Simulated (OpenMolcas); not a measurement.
# V⁴⁺: multiconfigurational calculation

V⁴⁺, among 5 point charges of −2.6 e at 2.14 Å, square pyramid (C4v), axial distortion 1.12, whose field is part of the energies. Computed at this level: state-averaged SS-CASPT2, IPEA shift 0.25, imaginary shift 0.1 hartree, closed shells 3s 3p correlated, active space 1 electron in the shell 3d, basis ANO-RCC-VTZP, DKH2 scalar Hamiltonian, spin-orbit coupling by RASSI with atomic mean-field integrals (OpenMolcas).

Input file:
```
&GATEWAY
Coord
1

V 0.0 0.0 0.0
Basis=ANO-RCC-VTZP
Group=NoSym
NoMove
AngMom=0.0 0.0 0.0
AMFI
XField
5 Angstrom 0
2.140000 0.000000 0.000000 -2.600000
0.000000 2.140000 0.000000 -2.600000
-2.140000 0.000000 0.000000 -2.600000
0.000000 -2.140000 0.000000 -2.600000
0.000000 0.000000 2.396800 -2.600000
&SEWARD
&RASSCF
FileOrb=start.orb
Symmetry=1
Spin=2
nActEl=1 0 0
Inactive=9
Ras2=5
CIRoot=5 5 1
SDav=5
CIMx=300
Iter=120 100
PrWF=0.3
OrbListing=Nothing
MaxOrb=0
>>> COPY $Project.JobIph JOB001
&RASSI
NrOfJobIphs=1 5
1 2 3 4 5
IphNames
JOB001
EJob
SpinOrbit
DIPRint=1.0
SOCoupling=1000.0
Subsets=2
Property=9
'ANGMOM' 1 'ANGMOM' 2 'ANGMOM' 3 'MLTPL  1' 1 'MLTPL  1' 2 'MLTPL  1' 3
'AMFI' 1 'AMFI' 2 'AMFI' 3
SOProperty=3
'ANGMOM' 1 'ANGMOM' 2 'ANGMOM' 3
>>> COPY JOB001 $Project.JobIph
&CASPT2
Multistate=5 1 2 3 4 5
NoMult
Frozen=5
IPEA=0.25
Imaginary=0.1
MaxIter=60
WThr=0.0 0.3 0.05
PrWF=0.5
NoMix
```

The file start.orb holds starting orbitals from an earlier step. A driver script formed the levels outside the program, from RASSI's spin-orbit matrix and the CASPT2 energies (for multi-state variants, the effective Hamiltonian), averaged over the components of each term or state. The log and the time are those of the CASPT2 step.

Hardware: 1 CPU thread, shared host.

Output (extracts):
```
--- CASPT2 ---
Orbital specifications:
      -----------------------

      Symmetry species                           1
                                                 a
      Frozen orbitals                            5
      Inactive orbitals                          4
      Active orbitals                            5
      Secondary orbitals                        45
      Deleted orbitals                           0
      Number of basis functions                 59
Type of calculation                        SS-CASPT2
      Fock operator                              state-specific
      IPEA shift                                 0.25
      Real shift                                 0.00
      Imaginary shift                            0.10
      The input orbitals will be transformed to quasi-canonical
Reference energy:        -957.3126629678
      E2 (Non-variational):      -0.2662983896
      Shift correction:          -0.0000712187
      E2 (Variational):          -0.2663696083
      Total energy:            -957.5790325760
      Residual norm:              0.0000000778
      Reference weight:           0.96105
      Contributions to the CASPT2 correlation energy
      Active & Virtual Only:          0.0000000001
      One Inactive Excited:          -0.0561506234
      Two Inactive Excited:          -0.2101477663
Reference energy:        -957.3077175964
      E2 (Non-variational):      -0.2662992657
      Shift correction:          -0.0000710203
      E2 (Variational):          -0.2663702860
      Total energy:            -957.5740878824
      Residual norm:              0.0000000729
      Reference weight:           0.96110
      Contributions to the CASPT2 correlation energy
      Active & Virtual Only:          0.0000000001
      One Inactive Excited:          -0.0564993110
      Two Inactive Excited:          -0.2097999548
::    CASPT2 Root  1     Total energy:   -957.57903258
::    CASPT2 Root  2     Total energy:   -957.57408788
::    CASPT2 Root  3     Total energy:   -957.57408784
::    CASPT2 Root  4     Total energy:   -957.54660241
::    CASPT2 Root  5     Total energy:   -957.53053795
```

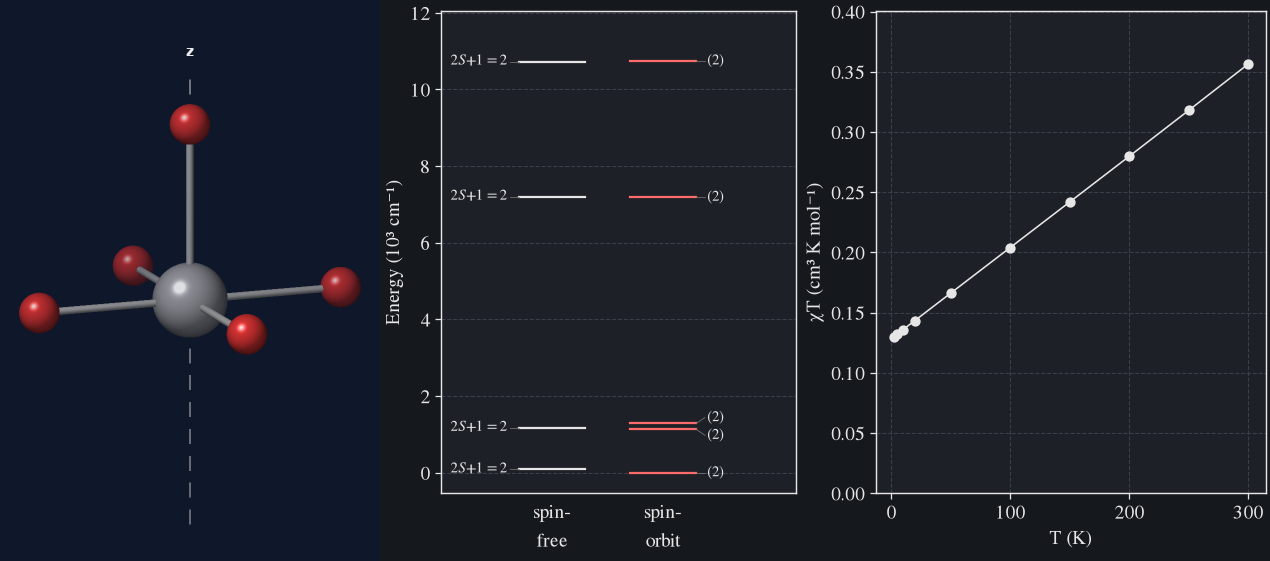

*V⁴⁺ (3d) among 5 point charges of −2.6 e at 2.14 Å, arranged as: square pyramid (C4v), axial distortion 1.12, with its levels and susceptibility. Labels give the representation in O, Td, D4 or D3 as the site allows (double group for half-integer spin) where it could be assigned and, in brackets, the degeneracy; spin-free states, where drawn, share the zero of the spin-orbit levels. Powder susceptibility by Van Vleck's formula.*

The ground level is a Kramers doublet, 100 % from states of spin multiplicity 2. Its principal g values are 0.58, 0.58 and 1.85, easy-axis. The next level lies at 1,130 cm⁻¹. χT is 0.130 cm³ K mol⁻¹ at 2 K and 0.356 at 300 K, an effective moment of 1.69 μB.

Key numbers:

```
                                 quantity               value
                                  outcome           converged
      energy of the lowest spin-free term  −957.57903 hartree
    energy of the lowest spin-orbit level  −957.57941 hartree
                CASPT2 correlation energy     −0.2664 hartree
largest spread among components of a term            0.0 cm⁻¹
                  lowest reference weight               0.961
                                wall time               1.5 s
```

Remarks:

Caveats: point charges lack covalency, field too small at true ligand charges.
